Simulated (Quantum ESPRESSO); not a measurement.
# TlBr (Pm-3m): zone-centre phonons

Aim: the zone-centre modes of TlBr (Pm-3m).

Method: DFT LDA, scalar-relativistic, plane waves, PseudoDojo norm-conserving pseudopotentials, in Quantum ESPRESSO 7.5.

## Step 1: Starting point

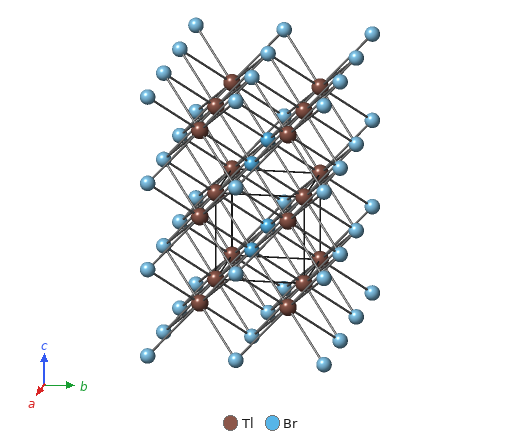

Start, viewed slightly off an axis; thallium brown, bromine blue. 2×1×2 cells are drawn. Some periodic images of atoms are drawn too.

Coordinates:

```cif
data_structure
_symmetry_space_group_name_H-M 'Pm-3m'
_symmetry_Int_Tables_number 221
_cell_length_a 3.9800
_cell_length_b 3.9800
_cell_length_c 3.9800
_cell_angle_alpha 90.000
_cell_angle_beta 90.000
_cell_angle_gamma 90.000
_cell_volume 63.04
loop_
_atom_site_label
_atom_site_type_symbol
_atom_site_symmetry_multiplicity
_atom_site_Wyckoff_symbol
_atom_site_fract_x
_atom_site_fract_y
_atom_site_fract_z
_atom_site_occupancy
Tl1 Tl 1 a 0.00000 0.00000 0.00000 1
Br1 Br 1 b 0.50000 0.50000 0.50000 1
```

## Step 2: A probe with smearing

A cheap run with smearing and empty bands tells whether the crystal has a gap, which decides between fixed occupations and smearing later on.

File probe.in:

```
 &control
    calculation='scf',
    prefix='x',
    outdir='./tmp',
    pseudo_dir='./pseudo',
    tprnfor=.true.,
    tstress=.true.,
    verbosity='high',
 /
 &system
    ibrav=0,
    nat=2,
    ntyp=2,
    ecutwfc=62.0,
    occupations='smearing',
    smearing='gaussian',
    degauss=0.01,
 /
 &electrons
    conv_thr=1.0d-07,
    mixing_beta=0.7,
    electron_maxstep=100,
 /
ATOMIC_SPECIES
 Tl    204.3800  Tl.upf
 Br     79.9040  Br.upf
CELL_PARAMETERS angstrom
     3.980000000    0.000000000    0.000000000
     0.000000000    3.980000000    0.000000000
     0.000000000    0.000000000    3.980000000
ATOMIC_POSITIONS crystal
 Tl     0.000000000   0.000000000   0.000000000
 Br     0.500000000   0.500000000   0.500000000
K_POINTS automatic
 4 4 4 0 0 0
```

The run is started by

```bash
$ OMP_NUM_THREADS=1 mpirun -n 4 pw.x -nk 4 -in probe.in > probe.out
```

Then come: relaxing the cell and atoms; ground state; linear response at Γ; modes with the sum rule; the LO-TO splitting (1 0 0). Settings of the main run: cutoff 62 Ry, 6×6×6 k-mesh, fixed occupations, response threshold 1.00e-18, field response on, q point (0, 0, 0).

**Question.** What will these runs give for the highest mode moved by the LO-TO term?

At the LDA level the optical modes of TlBr (Pm-3m) at the zone centre (no LO-TO term) lie at 47 cm⁻¹. Along the directions run, the highest mode that the macroscopic field moves lies at 108 cm⁻¹. Lattice motion raises the mean dielectric constant from 7.764 to 40.98.

* volume per atom: 28.3 Å³
* gap on the k-mesh: 1.37 eV
* highest optical zone-centre mode (no LO-TO term): 47.2 cm⁻¹
* highest mode moved by the LO-TO term: 108.4 cm⁻¹
* mean high-frequency dielectric constant: 7.76
* largest Born charge in size (third of the trace): 2.23 e
* mean static dielectric constant: 41.0
* imaginary optical modes at the zone centre (no q mesh in this session): none

The Born charge of Br is -2.232 e against a formal charge of -1: displacements drive charge along the bonds, a mark of mixed ionic and covalent bonding and of large LO-TO splittings. The Lyddane-Sachs-Teller relation holds: (ωLO/ωTO)² is 5.28 and ε₀/ε∞ is 5.28. Left out of this account: PBE with PseudoDojo NC, since it is gradient-corrected and no frozen-mode check or second program bears its response out; PBEsol with PseudoDojo NC, since it is gradient-corrected and no frozen-mode check or second program bears its response out. What is said of the levels holds for those shown. These are harmonic frequencies at zero temperature: anharmonic shifts and linewidths and thermal expansion are left out. Spin-orbit coupling is left out, which can matter for the heavy elements here.

Wall times in the study that this comes from, which may hold more runs than are used here (LDA, TlBr, 2 atoms), on shared hosts:

| program | run | k-mesh | cutoff | hardware | runs | wall time |
| --- | --- | --- | --- | --- | --- | --- |
| Quantum ESPRESSO's pw.x | SCF | 4×4×4 | 62 Ry | 4 MPI ranks of Intel Xeon at 2.50GHz (Skylake/Cascade Lake) | 1 | 9 s |
| Quantum ESPRESSO's pw.x | cell relaxation | 6×6×6 | 74 Ry | 4 MPI ranks of Intel Xeon at 2.50GHz (Skylake/Cascade Lake) | 1 | 3 min |
| Quantum ESPRESSO's pw.x | SCF | 6×6×6 | 62 Ry | 4 MPI ranks of Intel Xeon at 2.50GHz (Skylake/Cascade Lake) | 1 | 16 s |
| Quantum ESPRESSO's ph.x | phonons by linear response | 6×6×6 | 62 Ry | 4 MPI ranks of Intel Xeon at 2.50GHz (Skylake/Cascade Lake) | 1 | 3.3 min |
| Quantum ESPRESSO's dynmat.x | zone-centre modes, IR and Raman | 6×6×6 | 62 Ry | 1 thread of Intel Xeon at 2.50GHz (Skylake/Cascade Lake) | 2 | 0.76 to 0.81 s each |

Each time is that of one step. Some steps read the files of earlier runs, which need not all be listed here.

[Host names and launcher messages were left out of these logs when they were recorded.]

[Logs are printed without paths, hosts, clocks, repeated set-up lines and the standing remarks that a program may print on its own settings, such as how far it seeks lower states.]

[Hosts, paths, dates, database ids (printed as entryN), source tags and the programs' standing remarks are cut or masked in the printed files.]
